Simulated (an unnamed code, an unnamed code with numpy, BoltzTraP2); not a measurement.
# MgI2: band edges, effective masses and transport, part 3 of 4

Aim: where do the bands of MgI2 have their extrema, how heavy are electrons and holes, and what Seebeck coefficient follows?

unnamed code; DFT LDA, scalar-relativistic, plane waves, PAW.

So far. Step 4 (Bands over the whole zone): The path shows an indirect gap of 3.39 eV (valence top at Γ, conduction bottom between L and M). The least direct gap is 3.51 eV. Step 7 (Effective masses): The refined gap is 3.374 eV, 27 meV under the value on the ground-state mesh, which misses an extremum. Spin–orbit coupling is left out, and with these heavy atoms it can move the edges and change the masses.

The database entry behind the starting cell has ideal inner coordinates that were not refined, so it need not match the best structure at ambient conditions.

## 8. Transport from the interpolated bands

The bands are interpolated by star functions and summed on a fine mesh. With rigid bands and one relaxation time τ, the Seebeck coefficient is free of τ and the conductivities scale with it.

This step: DFT LDA, scalar-relativistic, plane waves, PAW (unnamed code with numpy post-processing).

This step gave:

```yaml
hole_density_of_states_mass_at_300_k: 2.06 m_e, all valleys
electron_density_of_states_mass_at_300_k: 1.96 m_e, all valleys; rough where light
gap_used: 3.374 eV
```

Rigid bands, constant relaxation time; rows that the mesh does not resolve are left out; y agrees with x. Transport, by row, the first 40 of 48 rows:

```
T (K)  doping (cm^-3, + holes)  mu - E_VBM (eV)  S x (uV/K)  S z (uV/K)  sigma/tau x (1/(Ω m s))  sigma/tau z (1/(Ω m s))  kappa_e/tau x (W/(m K s))  kappa_e/tau z (W/(m K s))  S² sigma/tau x (W/(m K² s))  S² sigma/tau z (W/(m K² s))  R_H, B along z (cm³/C)  Lorenz number (1e-8 V²/K²)  conductivity mass (m_e)  minority/majority carriers  mean S with tau ~ 1/DOS (uV/K)
  300                 -1.00e21            3.547       -55.6       -31.8                  6.82e19                  7.84e18                    4.51e14                    5.50e13                      2.11e11                       7.92e9                -0.00516                        2.21                    0.586                    1.90e-61                           -44.7
  300                 -3.00e20            3.447      -120.8       -83.3                  2.15e19                  3.96e18                    1.31e14                    2.09e13                      3.13e11                      2.75e10                 -0.0168                        2.01                    0.541                    3.10e-59                           -86.7
  300                 -1.00e20            3.396      -198.4      -160.7                  7.27e18                  1.65e18                    4.18e13                    7.46e12                      2.86e11                      4.26e10                 -0.0503                        1.88                    0.522                    6.60e-58                          -152.5
  300                 -3.00e19            3.357      -294.7      -257.7                  2.20e18                  5.42e17                    1.23e13                    2.28e12                      1.91e11                      3.60e10                  -0.168                        1.82                    0.514                    1.00e-56                          -242.5
  300                 -1.00e19            3.326        -387      -350.3                  7.33e17                  1.86e17                    4.08e12                    7.62e11                      1.10e11                      2.28e10                  -0.503                         1.8                    0.512                    1.00e-55                          -332.8
  300                 -3.00e18            3.294      -489.9      -453.4                  2.20e17                  5.62e16                    1.22e12                    2.29e11                      5.28e10                      1.16e10                   -1.68                        1.79                    0.511                    1.20e-54                            -435
  300                 -1.00e18            3.265      -584.3      -547.8                  7.34e16                  1.88e16                    4.06e11                    7.64e10                      2.50e10                       5.64e9                   -5.03                        1.79                    0.511                    1.00e-53                          -529.2
  300                 -1.00e17            3.205      -782.6      -746.1                  7.34e15                  1.88e15                    4.06e10                     7.64e9                       4.49e9                       1.05e9                   -50.3                        1.79                    0.511                    1.10e-51                          -727.4
  300                  1.00e17           0.1708       856.3       753.8                  8.52e14                  5.27e15                     8.56e9                    2.42e10                       6.25e8                       3.00e9                    70.9                        1.97                     1.21                    1.10e-51                           702.5
  300                  1.00e18           0.1112       658.1       555.5                  8.52e15                  5.27e16                    8.56e10                    2.42e11                       3.69e9                      1.62e10                    7.09                        1.98                     1.21                    1.00e-53                           504.2
  300                  3.00e18           0.0826         564       461.1                  2.56e16                  1.57e17                    2.57e11                    7.26e11                       8.14e9                      3.35e10                    2.37                        1.98                     1.22                    1.20e-54                           409.7
  300                  1.00e19           0.0507         462       358.5                  8.58e16                  5.19e17                    8.59e11                    2.42e12                      1.83e10                      6.66e10                   0.711                           2                     1.22                    1.00e-55                           306.7
  300                  3.00e19           0.0202       372.2       266.9                  2.61e17                  1.50e18                    2.59e12                    7.20e12                      3.61e10                      1.07e11                   0.238                        2.04                     1.25                    1.00e-56                             214
  300                  1.00e20          -0.0176       284.1       174.3                  9.06e17                  4.48e18                    8.68e12                    2.32e13                      7.31e10                      1.36e11                  0.0725                        2.15                     1.34                    7.20e-58                           117.5
  300                  3.00e20          -0.0601       218.8       108.8                  3.00e18                  1.03e19                    2.50e13                    6.14e13                      1.44e11                      1.21e11                  0.0248                        2.28                     1.56                    4.60e-59                            46.8
  300                  1.00e21          -0.1206       144.5        69.7                  1.23e19                  2.09e19                    8.05e13                    1.42e14                      2.56e11                      1.02e11                 0.00737                        2.23                     1.86                    1.30e-60                            41.9
  600                 -1.00e21            3.539       -98.9       -73.7                  6.65e19                  7.57e18                    7.65e14                    9.89e13                      6.51e11                      4.11e10                -0.00524                        1.93                    0.601                    5.80e-31                           -80.3
  600                 -3.00e20             3.42      -187.2      -145.9                  2.08e19                  3.16e18                    2.19e14                    3.05e13                      7.29e11                      6.74e10                 -0.0171                        1.75                    0.567                    1.90e-29                          -153.8
  600                 -1.00e20            3.346      -276.3      -232.4                  7.02e18                  1.20e18                    7.17e13                    1.02e13                      5.36e11                      6.49e10                  -0.051                        1.68                    0.555                    2.40e-28                          -235.9
  600                 -3.00e19            3.278      -377.9      -333.4                  2.12e18                  3.79e17                    2.14e13                    3.06e12                      3.02e11                      4.22e10                   -0.17                        1.66                     0.55                    3.00e-27                          -334.7
  600                 -1.00e19            3.219      -471.9      -427.3                  7.06e17                  1.28e17                    7.10e12                    1.02e12                      1.57e11                      2.34e10                  -0.509                        1.65                    0.549                    2.80e-26                          -427.8
  600                 -3.00e18            3.156      -575.4      -530.7                  2.12e17                  3.87e16                    2.13e12                    3.07e11                      7.02e10                      1.09e10                    -1.7                        1.65                    0.548                    3.10e-25                            -531
  600                 -1.00e18            3.099        -670      -625.3                  7.06e16                  1.29e16                    7.10e11                    1.02e11                      3.17e10                       5.05e9                   -5.09                        1.64                    0.548                    2.80e-24                          -625.6
  600                 -1.00e17             2.98      -868.4      -823.7                  7.06e15                  1.29e15                    7.10e10                    1.02e10                       5.33e9                       8.77e8                   -50.9                        1.64                    0.548                    2.80e-22                          -823.9
  600                  1.00e17           0.4152         993       877.6                  1.18e15                  2.79e15                    1.54e10                    2.80e10                       1.16e9                       2.15e9                    68.6                         1.9                     1.64                    2.80e-22                           819.9
  600                  1.00e18           0.2961       794.6       679.2                  1.18e16                  2.79e16                    1.54e11                    2.79e11                       7.43e9                      1.29e10                    6.86                         1.9                     1.64                    2.80e-24                           621.6
  600                  3.00e18           0.2392         700       584.7                  3.53e16                  8.36e16                    4.62e11                    8.38e11                      1.73e10                      2.86e10                    2.29                         1.9                     1.64                    3.20e-25                             527
  600                  1.00e19           0.1767       596.4       481.4                  1.18e17                  2.77e17                    1.54e12                    2.79e12                      4.19e10                      6.43e10                   0.686                        1.91                     1.65                    2.80e-26                           423.8
  600                  3.00e19           0.1191       502.1       388.1                  3.55e17                  8.21e17                    4.62e12                    8.31e12                      8.96e10                      1.24e11                   0.228                        1.91                     1.66                    3.10e-27                           330.7
  600                  1.00e20           0.0542       399.7       289.1                  1.20e18                  2.62e18                    1.53e13                    2.71e13                      1.92e11                      2.19e11                  0.0681                        1.92                     1.68                    2.60e-28                           232.3
  600                  3.00e20          -0.0097       307.8       206.5                  3.73e18                  7.03e18                    4.57e13                    7.64e13                      3.53e11                      3.00e11                  0.0224                        1.93                     1.75                    2.60e-29                           153.1
  600                  1.00e21          -0.0927       208.8       133.5                  1.35e19                  1.82e19                    1.56e14                    2.16e14                      5.87e11                      3.24e11                 0.00637                        1.95                     1.87                    1.50e-30                            99.1
  900                 -1.00e21            3.522      -130.5      -118.6                  6.41e19                  7.32e18                    9.93e14                    1.55e14                      1.09e12                      1.03e11                -0.00535                        1.76                    0.624                    1.40e-20                          -106.6
  900                 -3.00e20            3.378      -226.5      -196.2                  2.00e19                  2.70e18                    2.88e14                    4.47e13                      1.03e12                      1.04e11                 -0.0175                        1.61                    0.593                    2.90e-19                          -195.2
  900                 -1.00e20            3.279      -318.6      -284.2                  6.75e18                  9.76e17                    9.47e13                    1.47e13                      6.85e11                      7.88e10                 -0.0521                        1.57                    0.584                    3.10e-18                          -283.7
  900                 -3.00e19             3.18      -421.5      -385.6                  2.03e18                  3.02e17                    2.83e13                    4.39e12                      3.61e11                      4.49e10                  -0.173                        1.55                    0.581                    3.70e-17                          -385.1
  900                 -1.00e19            3.094      -515.9      -479.7                  6.78e17                  1.02e17                    9.42e12                    1.46e12                      1.81e11                      2.34e10                   -0.52                        1.55                     0.58                    3.40e-16                          -479.1
  900                 -3.00e18                3      -619.5      -583.2                  2.04e17                  3.06e16                    2.82e12                    4.38e11                      7.82e10                      1.04e10                   -1.73                        1.54                    0.579                    3.80e-15                          -582.6
  900                 -1.00e18            2.914      -714.2      -677.8                  6.79e16                  1.02e16                    9.41e11                    1.46e11                      3.46e10                       4.69e9                   -5.19                        1.54                    0.579                    3.40e-14                          -677.2
  900                 -1.00e17            2.736      -912.6      -876.2                  6.79e15                  1.02e15                    9.41e10                    1.46e10                       5.65e9                       7.83e8                   -51.9                        1.54                    0.579                    3.40e-12                          -875.6
```

Mean of the diagonal. Seebeck coefficient against p-type doping:

```
p-type doping (cm^-3)  300 K (μV/K)  600 K (μV/K)  900 K (μV/K)
               1.0e17           822           954          1012
               1.0e18           624           756           814
               3.0e18           530           662           719
               1.0e19           428           558           616
               3.0e19           337           464           521
               1.0e20           248           363           418
               3.0e20           182           274           326
               1.0e21           120           184           229
```

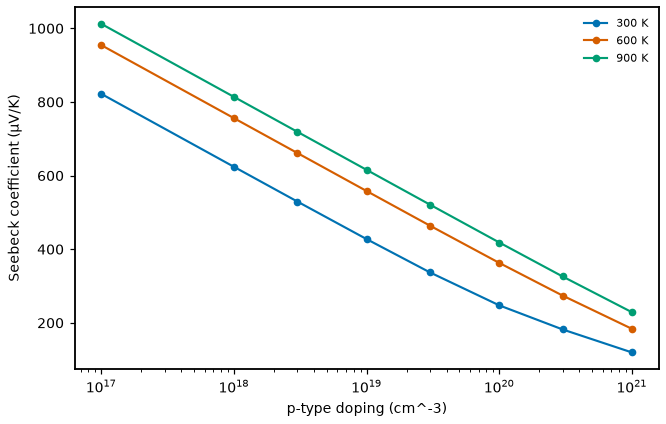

Seebeck coefficient against p-type doping.

The density of states has structure finer than the step of the table below, so its rows give means over 0.5 eV, whole bins alone (the curve runs from -1.5 to 4.86 eV). Peaks (eV: height): -1.30: 4.12, -0.78: 6.22, -0.54: 8.37, 4.50: 2.27.

Table of density of states by energy, zero at the valence-band maximum; means over each step:

```
energy (eV)  density of states (states/eV/cell)
       -1.0                                4.13
       -0.5                                5.41
        0.0                               0.819
        0.5                                   0
        1.0                                   0
        1.5                                   0
        2.0                                   0
        2.5                                   0
        3.0                                   0
        3.5                               0.582
        4.0                                1.56
        4.5                                1.84
```

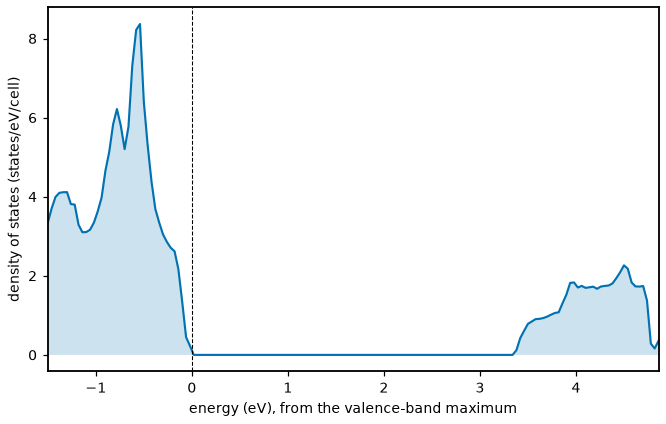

Density of states against energy.

Settings: bands on 18×18×8 points, 1503 star functions (5 a point), sums on 90×90×48; no shift of the gap.

The thermal density-of-states mass of electrons, 2.0 mₑ, agrees with 1.8 mₑ from the curvature and the valley count.

Wall times in the study that this comes from, which may hold more runs than are used here (unnamed code, LDA, MgI2, 3 atoms, k-mesh 6×6×4, cutoff 420 eV), all on 2 threads of AMD EPYC 9R45 (Zen 5), shared host:

| run | dense mesh | runs | wall time |
| --- | --- | --- | --- |
| SCF | – | 1 | 0.67 s |
| relaxation of atoms | – | 2 | 2.9 to 3 s each |
| SCF, dense-mesh levels and bands, from a saved state | 18×18×8 | 1 | 5.8 s |
| SCF and states at listed k-points, from a saved state | – | 3 | 1.1 to 4.2 s each |

[end of part 3 of 4]

[Launcher and loader lines and one remark on files are left out of these logs.]

[Logs are printed without paths, hosts, clocks, repeated set-up lines and the standing remarks that a program may print on its own settings, such as how far it seeks lower states.]

[Hosts, paths, dates, database ids (printed as entryN), source tags and the programs' standing remarks are cut or masked in the printed files.]
